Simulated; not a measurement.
# How the atoms sit in KZnF₃

KZnF₃, cubic, space group Pm3̄m (No. 221), with a = 4.128 Å. Cell and atoms were relaxed with PBE.

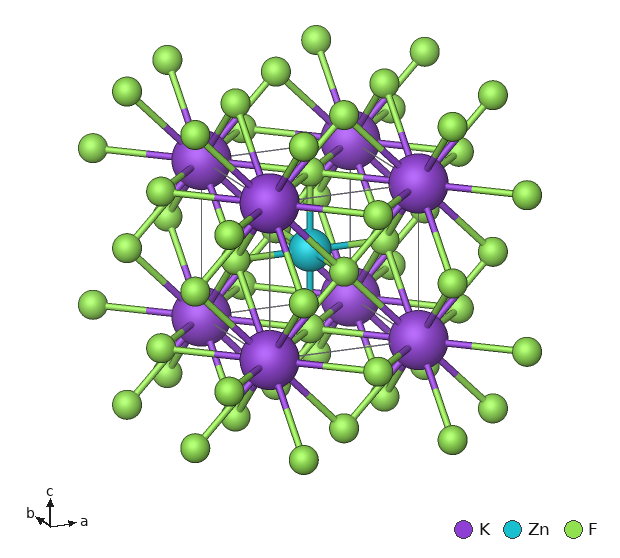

The frame is the conventional cell. Atoms beyond the cell are drawn where they complete the neighbours of those inside.

## Exercises

1. By how many F atoms is K surrounded, and in which shape?
2. By how many F atoms is Zn surrounded, and in which shape?

## Answers

1. Twelve F, at the corners of a regular cuboctahedron, 2.92 Å away.
2. Six F, at the corners of a regular octahedron, 2.06 Å away.

Cost of the run (cell relaxation, PBE, KZnF3, 5 atoms, k-mesh 6×6×6, cutoff 420 eV): 13 s of wall time on 4 threads of Intel Xeon at 2.50GHz (Skylake/Cascade Lake), shared host.
